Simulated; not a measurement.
# Vibrations at H_i in BaLiF3 (Pm-3m)

Aim: the vibrational modes that H_i brings to BaLiF3 (Pm-3m) at charge +1. Model: a cell of 80 host atoms with 1 H put in, relaxed beforehand.

Method: plane-wave PAW DFT, r2SCAN; finite-displacement force constants among the atoms nearest to a defect, the others at rest.

## 1. Starting point

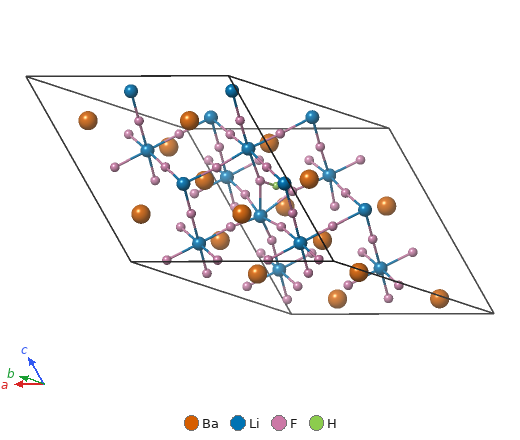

The starting structure, seen from a free direction (barium orange, lithium blue, fluorine pink, hydrogen green).

The cell holds 81 atoms: 16 Ba, 16 Li, 48 F and 1 H. Cell: a = 11.263 Å, b = 11.263 Å, c = 11.263 Å, α = 60.0°, β = 60.0°, γ = 60.0°. It derives from BaLiF3 (space group Pm-3m). Nearest the centre at fractional (0.563, 0.187, 0.687): F55 at 0.86 Å, H81 at 1.02 Å, Li53 at 1.29 Å, F57 at 1.97 Å, F59 at 2.20 Å, F60 at 2.21 Å, F58 at 2.28 Å, Ba71 at 3.03 Å. The cell carries charge +1.

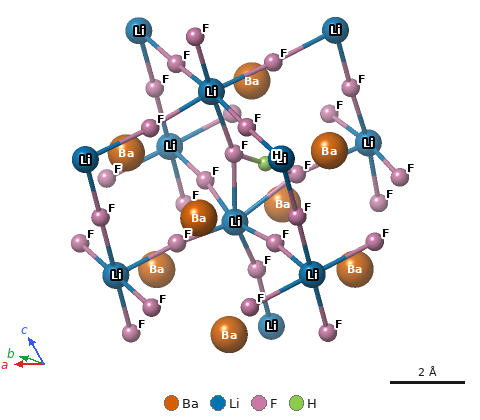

The atoms within 5 Å of the centre.

The cell's shortest repeat is 11.3 Å.

## 2. Vibrational modes, charge +1

Forces under small displacements give the force constants. A mode that lives on the defect needs only the atoms around it, at up to six displacements each.

The 6 atoms nearest to the defect's light atom are displaced in turn, the others stay at rest.

Input file phon.qp1/input.yaml:

```yaml
crystal:
  lattice:
    - [0.0, 7.96391308, 7.96391308]
    - [7.96391308, 0.0, 7.96391308]
    - [7.96391308, 7.96391308, 0.0]
  atoms:
    - { symbol: Ba, position: [0.0001740169, -0.00156931317, 0.00114347765] }
    - { symbol: Ba, position: [0.24928914194, 0.25245658174, 0.25028594275] }
[... 1 atom line left out ...]
    - { symbol: Li, position: [0.37698062364, 0.37526391574, 0.3738344096] }
[... 1 atom line left out ...]
    - { symbol: F, position: [0.25138931486, 0.00108606696, -0.00094754014] }
[... 1 atom line left out ...]
    - { symbol: F, position: [0.25142719328, 0.24974694846, -0.00097626962] }
[... 2 atom lines left out ...]
    - { symbol: Ba, position: [0.00753548576, -0.00157965039, 0.49695091345] }
    - { symbol: Ba, position: [0.22808723819, 0.26154000429, 0.7501561078] }
[... 1 atom line left out ...]
    - { symbol: Li, position: [0.36837982104, 0.37751767176, 0.88208105593] }
[... 3 atom lines left out ...]
    - { symbol: F, position: [0.25108887836, 0.25087476615, 0.49958825077] }
[... 1 atom line left out ...]
    - { symbol: F, position: [0.25385330899, 0.0032808509, 0.74918968596] }
[... 13 atom lines left out ...]
    - { symbol: Li, position: [0.36837013612, 0.87331539358, 0.88209016116] }
[... 1 atom line left out ...]
    - { symbol: F, position: [0.25108960982, 0.49977335212, 0.49957972911] }
[... 3 atom lines left out ...]
    - { symbol: F, position: [0.25382922125, 0.49499966138, 0.74919710575] }
    - { symbol: Ba, position: [0.50028145012, -0.01066870745, 0.02237832965] }
    - { symbol: Ba, position: [0.75348746828, 0.25246477191, 0.24290876707] }
[... 1 atom line left out ...]
    - { symbol: Li, position: [0.87727680266, 0.37539288333, 0.37312848142] }
[... 1 atom line left out ...]
    - { symbol: F, position: [0.75085866794, 1.69667e-06, -0.00064606069] }
[... 2 atom lines left out ...]
    - { symbol: F, position: [0.50123478224, 0.24758171749, -0.00336139856] }
[... 1 atom line left out ...]
    - { symbol: Ba, position: [0.50109701506, 0.00162186484, 0.49511709137] }
    - { symbol: Ba, position: [0.75534218947, 0.24924309926, 0.74934886509] }
    - { symbol: Li, position: [0.65907519721, 0.12541373763, 0.59138022491] }
[... 1 atom line left out ...]
    - { symbol: F, position: [0.49772613838, 0.22629790447, 0.75274694438] }
    - { symbol: F, position: [0.75369737476, -0.00292962996, 0.49674024589] }
    - { symbol: F, position: [0.49768178327, 0.02475362959, 0.75279097506] }
    - { symbol: F, position: [0.75374887429, 0.25374621763, 0.49669290172] }
    - { symbol: F, position: [0.50771088737, 0.2478150381, 0.49800769357] }
    - { symbol: F, position: [0.75247287481, 0.00307444027, 0.74272627224] }
[... 6 atom lines left out ...]
    - { symbol: F, position: [0.50071242017, 0.50168764889, 0.24758217147] }
    - { symbol: F, position: [0.75084578262, 0.75111293344, -0.00065019561] }
    - { symbol: F, position: [0.5012365113, 0.75587260961, -0.00338722372] }
    - { symbol: F, position: [0.75188656964, 0.50057162596, 0.24772518893] }
    - { symbol: Ba, position: [0.50109330423, 0.50348525312, 0.49511479298] }
    - { symbol: Ba, position: [0.75534032168, 0.74738794989, 0.74934508755] }
[... 1 atom line left out ...]
    - { symbol: Li, position: [0.87660815107, 0.87563985651, 0.873454837] }
[... 1 atom line left out ...]
    - { symbol: F, position: [0.75189060863, 0.50061418061, 0.49855194877] }
    - { symbol: F, position: [0.50214879249, 0.49283093477, 0.74831638326] }
[... 3 atom lines left out ...]
    - { symbol: H, position: [0.49679317977, 0.12554212102, 0.75367966342] }
  host:
    repeats: [2, 2, 2]
    atoms:
      - { symbol: Ba, position: [0.0, 0.0, 0.0] }
      - { symbol: Ba, position: [0.5, 0.5, 0.5] }
      # ... 8 more atoms of the perfect host
total_charge: 1
basis:
  ecutwfc: 500
  xc_grid: 2
hamiltonian:
  xc: r2scan
kpoints:
  mp_grid: { grid: [1, 1, 1] }
scf:
  occupations: { method: fermi_dirac, width: 0.01 }
  max_iter: 100
output: {}
checkpoint:
  read: "../qp1.relax_smeared.run"
  write: "../phon.qp1.run"
  compress: false
  write_wavefunctions: false
  write_every: 100000
phonons:
  supercell: [1, 1, 1]
  displaced_sites: [52, 54, 56, 58, 59, 80]
```

Command:

```console
> dft run input.yaml --threads 4 --pin off --max-ram 7536MiB --backend cpu --events-out ev --progress --plain --runs-dir out
```

Numbers of over 12 decimals in the logs are rounded to 6 here.

Output:

```text
[... repeated set-up lines and file paths are left out, and long positions are rounded to six places ...]
Warning: basis.xc_grid 2: finite-displacement phonons take 5 at the least, and a number is run as typed, so the frequencies can be off [figures from the program's tests cut]
Engine: dft, aarch64-unknown-linux-gnu
Pseudopotentials: kind: paw
Pseudopotential: Ba, paw, valence charge 10, recommended cutoff 500 eV (meta_gga), Ba.paw
Pseudopotential: Li, paw, valence charge 3, recommended cutoff 500 eV (meta_gga), Li.paw
Pseudopotential: F, paw, valence charge 7, recommended cutoff 500 eV (meta_gga), F.paw
Pseudopotential: H, paw, valence charge 1, recommended cutoff 500 eV (meta_gga), H.paw
Functional definition: r2SCAN
  parameter k0 = 0.174
  parameter k1 = 0.065
  parameter a1 = 4.9479
  exchange = r2scan_x(k0 = k0, k1 = k1, a1 = a1)
  correlation = r2scan_c
Crystal: 81 atoms, lattice volume = 1010.205 Å³
Basis set: ecut = 500 eV, 25749 PW (Γ), exchange–correlation on 180×180×180 points (8 copies of the dense FFT grid, shifted against one another)
Bands: 353, of which v1, the nominal top of the filled ones, is band 272 counted from 1 (271 counted from 0)
Symmetry: 1 space group operations
k-points: 1
Non-local potential: Ba, projectors of the file, l = 0: 3, l = 1: 2, l = 2: 2, l = 3: 2
Non-local potential: Li, projectors of the file, l = 0: 3, l = 1: 2, l = 2: 1
Non-local potential: F, projectors of the file, l = 0: 2, l = 1: 2, l = 2: 1
Non-local potential: H, projectors of the file, l = 0: 2, l = 1: 1
PAW form: soft (Blöchl's): semilocal exchange-correlation on the pseudo side does not see the compensation charge
PAW frozen core: Ba, regenerated for the run's functional (the file was generated under x = pbe(κ = 0.804, μ = 0.219515), c = pbe(β = 0.066725))
PAW frozen core: F, regenerated for the run's functional (the file was generated under x = pbe(κ = 0.804, μ = 0.219515), c = pbe(β = 0.066725))
PAW one-centre angular grid: Ba, 302 points (default); XC on 160 Gauss nodes
PAW one-centre angular grid: Li, 302 points (default); XC on 327 of its mesh's 2665 points in the sphere
PAW one-centre angular grid: F, 302 points (default); XC on 160 Gauss nodes
PAW one-centre angular grid: H, 302 points (default); XC on 160 Gauss nodes
Initial density: read from a saved state, or passed on in memory by an earlier SCF of this step, an earlier step, the calling program or the single point that the run made first
Initial wavefunctions: those read from a saved state, or passed on in memory by an earlier step or the calling program
Functional: x = r2scan, c = r2scan; τ floored in thin density (d = 2e-4 eV/Å³)
iter 1 solved again at ethr=1.00e-12 eV; its pass at ethr=3.10e-3 eV (dr2=5.39e-9 eV) is discarded
SCF iter   1: F=—  HF=-137768.735367 eV  |F-HF|=—  |Δ(HF+E_count)|=         —  Δρ=9.84e-7  dr2=5.37e-9  dr2_τ=8.98e-10  ethr=1.00e-12  ⟨swp⟩=2.0  Hψ=1251  notcnv=0
preconditioner: auto → Resta (q_TF=auto, 2.461 Å⁻¹)  ε∞=3.1  [insulator: Δε(μ)=7.376 eV  Ē_g=18.041 eV  σ=0.010 eV  W_gap=1.00  n_scr=258 (ndim 8)  ℏωp=26.4 eV  f_vac=0.000  D(μ)=0.00/eV (n_scr^D=0)  ε∞_Penn≈3.1]
SCF iter   2: F=—  HF=-137768.735367 eV  |F-HF|=—  |Δ(HF+E_count)|=   1.80e-9  Δρ=5.65e-7  dr2=2.20e-9  dr2_τ=3.55e-10  ethr=1.00e-12  ⟨swp⟩=2.0  Hψ=454  notcnv=0
SCF iter   3: F=—  HF=-137768.735367 eV  |F-HF|=—  |Δ(HF+E_count)|=  9.90e-10  Δρ=1.63e-7  dr2=1.45e-10  dr2_τ=3.50e-10  ethr=1.00e-12  ⟨swp⟩=2.0  Hψ=510  notcnv=0
SCF iter   4: F=-137768.735367 eV  HF=-137768.735367 eV  |F-HF|=5.82e-11  |Δ(HF+E_count)|=  6.40e-10  Δρ=4.72e-8  dr2=5.20e-12  dr2_τ=5.13e-11  ethr=1.00e-12  ⟨swp⟩=4.0  Hψ=1045  notcnv=0
SCF 1 converged in 4 iterations: F = -137768.735367 eV  dr2 = 5.20e-12
[...]
SCF 2 converged in 2 iterations: F = -137768.735367 eV  dr2 = 1.78e-12
[...]
SCF 8 converged in 4 iterations: F = -137768.735343 eV  dr2 = 4.17e-13
[...]
SCF 9 converged in 8 iterations: F = -137768.735332 eV  dr2 = 3.91e-12
[...]
SCF 10 converged in 5 iterations: F = -137768.735334 eV  dr2 = 1.41e-12
[...]
SCF 11 converged in 8 iterations: F = -137768.735353 eV  dr2 = 4.63e-13
[...]
SCF 12 converged in 5 iterations: F = -137768.735353 eV  dr2 = 2.48e-12
[...]
SCF 13 converged in 8 iterations: F = -137768.735328 eV  dr2 = 3.66e-12
[...]
SCF 14 converged in 4 iterations: F = -137768.735334 eV  dr2 = 3.51e-12
[...]
SCF 34 converged in 5 iterations: F = -137768.735356 eV  dr2 = 1.72e-12
[...]
SCF 35 converged in 8 iterations: F = -137768.735349 eV  dr2 = 8.79e-13
[...]
SCF 36 converged in 4 iterations: F = -137768.735349 eV  dr2 = 1.64e-12
[...]
SCF 37 converged in 8 iterations: F = -137768.735356 eV  dr2 = 5.17e-13
[...]
SCF 38 converged in 5 iterations: F = -137768.735356 eV  dr2 = 1.73e-12
SCF converged after 2 iterations
Free energy (F): -137768.735367 eV
Harris-Foulkes:  -137768.735367 eV  (|F-HF|=8.73e-11)
Internal energy: -137768.735367 eV  (E = F + TS)
E sigma→0 (E₀):  -137768.735367 eV
Fermi energy:    8.180653 eV
--- Per-component energies (eV) ---
  E_band       = -2804.742792
  E_kinetic    = 13131.953195
  E_local      = -30725.473941  (includes V_loc(G=0)·N_el)
  E_nonlocal   = 3850.687527
  E_hartree    = 11410.730708
  E_xc         = -6557.239945
  E_vxc        = -8277.712150  (∫ρ·V_xc dr)
  E_paw        = -94118.589741  (= ΣΔE_a)
  E_vpaw       = -4149.554634  (= ΣTr[D̂ρ^β])
  E_aug_tail   = 0.051275  (compensation charges beyond the density's cutoff)
  E_vtau       = 543.844523  (kinetic-family band-sum trace: ∫τ·v_τ [+ j·A + Jᵃ·Aᵃ] dr)
  E_ewald      = -34760.474304
  E_core_change = -0.380139  (= ΣΔE_core)
  E_smearing   = -0.000000  (= −TS)
  E_closure    = -0.000000  (closes the sum)
  E_deformation_potential = 18.024788  (in the stress; not in F)
  Σ components = -137768.735367   (vs F -137768.735367, Δ=0.00e0)
--- Forces (eV/Å), atoms counted from 1 ---
  atom   1  Ba     0.00023542    -0.00051513    -0.00058079
  atom   2  Ba     0.00071526     0.00012653    -0.00005582
  [... 49 atoms left out ...]
  atom  52  Ba     0.00001885    -0.00083013    -0.00042029
  atom  53  Li    -0.00030854    -0.00017035     0.00047250
  [... 1 atom left out ...]
  atom  55  F      0.00073099    -0.00013464    -0.00049027
  atom  56  F      0.00009907    -0.00009645     0.00029606
  atom  57  F     -0.00027103    -0.00012224    -0.00117186
  atom  58  F      0.00025302    -0.00009049     0.00005658
  atom  59  F      0.00006079    -0.00035867    -0.00008090
  atom  60  F     -0.00000923     0.00012658    -0.00008912
  [... 10 atoms left out ...]
  atom  71  Ba    -0.00003987     0.00057156    -0.00036611
  [... 9 atoms left out ...]
  atom  81  H     -0.00034787    -0.00014559     0.00023223
  max |Σ_I F_I| component: 1.92e-2 eV/Å
--- Band table (eV) ---
  k-point 0: bands = ["-37.7908", "-37.4236", "-37.4227", "-37.3260", [... 345 left out ...] "16.8911", "16.8981", "16.9815", "17.0713"]
--- Phonons: 36 displaced members + reference (amplitude 0.0025 Å, Σ member SCF iterations 219) ---
  symmetry images taken by strict's conditions (phonons.symmetry_images: auto; settled by no image being taken that strict refuses)
  force constants formed among 6 of 81 sites (Li 52, F 54, F 56, F 58, F 59, H 80); the other 75 at rest. The modes move the named sites alone.
  the frequencies, the zero-point energy and the sums are of the block with the acoustic sum rule laid on its rows. Row sums over every site: 8.9e-2 eV/Å² at the most
  transpose residual: 2.3e-4 eV/Å²
  largest component of a force at the reference: 1.2e-3 eV/Å on a named site, 8.8e-4 eV/Å on a site at rest
  frequencies among the named sites at Γ of the cell (cm⁻¹): 109.28 165.74 178.99 190.29 195.13 232.50 235.71 241.99 251.05 281.18 300.33 361.39 501.68 512.76 656.18 1289.14 1380.94 1473.77
  unstable modes among the named sites: 0
  frequencies as built, with no sum rule (cm⁻¹): 109.19 165.46 178.91 190.09 194.89 232.00 235.05 241.82 250.99 280.47 299.38 361.22 501.31 513.89 656.17 1289.12 1380.79 1474.56
  zero-point energy: 0.530531 eV/cell   skipped modes (ω ≤ 0): 0
  not written: the harmonic force-constant file, the file of eigenvectors (these modes' are written with the force constants), the density of states and the dispersion, which are of every site
```

The job ended after 10 min (4 threads of Arm Neoverse V1, shared host; peak memory 2.1 GiB; 39 min of CPU time).

The column dr2 measures how far the density is from self-consistency, as an energy; F and HF (Harris–Foulkes) agree once it is small.

Frequencies (cm⁻¹): 109, 166, 179, 190, 195, 232, 236, 242, 251, 281, 300, 361, 502, 513, 656, 1289, 1381, 1474.

The highest modes, neighbours within 0.3 cm⁻¹ together, with the atoms that hold the largest share of the mass-weighted motion:

```
mode (cm⁻¹)  modes  mostly on  share
       1474      1        H81   0.97
       1381      1        H81   0.95
       1289      1        H81   0.98
        656      1  2 F atoms   0.99
        513      1       Li53   0.95
        502      1       Li53   0.97
        361      1       Li53   0.87
        300      1  4 F atoms   0.99
        281      1  4 F atoms   0.89
        251      1  4 F atoms   1.00
        242      1  4 F atoms   0.99
        236      1  4 F atoms   0.97
```

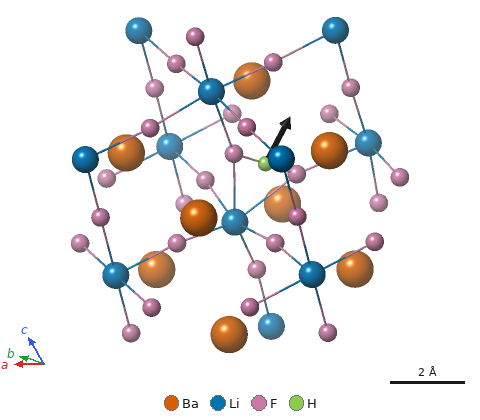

Displacements in the mode at 1474 cm⁻¹; arrows are exaggerated.

The same force constants with one atom's mass changed (harmonic; one of equivalent atoms and modes; a selection: the three modes with most weight on each atom were tried, and rows pass where the shift fits the atom's share). 0.113 u is the muon, whose zero-point motion makes the harmonic value poor.

```
atom  mass (u)  new mass (u)  mode (cm⁻¹)  with the new mass (cm⁻¹)  old over new
 H81     1.008         0.113         1474                      4338         0.340
 H81     1.008         0.113         1381                      4030         0.343
 H81     1.008         0.113         1289                      3805         0.339
 H81     1.008         2.014         1474                      1059         1.391
 H81     1.008         2.014         1381                      1002         1.379
 H81     1.008         2.014         1289                       923         1.397
 H81     1.008         3.016         1474                       882         1.672
 H81     1.008         3.016         1381                       840         1.645
 H81     1.008         3.016         1289                       764         1.688
Li53     6.940         6.015          513                       549         0.934
Li53     6.940         6.015          502                       538         0.933
Li53     6.940         6.015          361                       385         0.938
```

## 3. Summary of results

| Item | Value |
| --- | --- |
| atoms displaced | 6 |
| highest modes | 1474, 1381, 1289, 656 cm⁻¹ |
| highest mode lies on | H81, share 0.97 |

The highest mode among the displaced atoms lies at 1474 cm⁻¹, with a share of 0.97 on H81. More than 3 % above the host's highest zone-centre mode (486 cm⁻¹, from a linear-response run of the host's unit cell, which may be at another functional or a lower cutoff, so it is good to some per cent) lie 1474 cm⁻¹ (H81), 1381 cm⁻¹ (H81), 1289 cm⁻¹ (H81), 656 cm⁻¹ (2 F atoms), 513 cm⁻¹ (Li53), 502 cm⁻¹ (Li53). A mode above the host's spectrum can't spread into the crystal, and holding atoms can only lower the highest mode, so that one is local unless the host has higher modes off the zone centre. In the relaxed cell the nearest neighbours of H81 are F55 at 1.13 Å, F57 at 1.14 Å and Li53 at 1.83 Å. Deuterium moves the 1474 cm⁻¹ mode to 1059 cm⁻¹, a ratio of 1.391 against √2 = 1.414 for a hydrogen on a fixed wall. Limits: harmonic modes at zero temperature, the far atoms held, one cell of 81 atoms sampled at the zone centre, and r2SCAN's own bond lengths, which move frequencies by a few per cent. The run warns that the grid of the exchange–correlation energy is coarse for finite displacements.

[Logs are printed without paths, hosts, clocks, repeated set-up lines and the standing remarks that a program may print on its own settings, such as how far it seeks lower states.]

[Hosts, paths, dates, database ids (printed as entryN), source tags and the programs' standing remarks are cut or masked in the printed files.]

[For some hosts the program warned that the k-mesh of the response run may be too coarse for force constants and the static dielectric constant; such warnings are not shown here.]
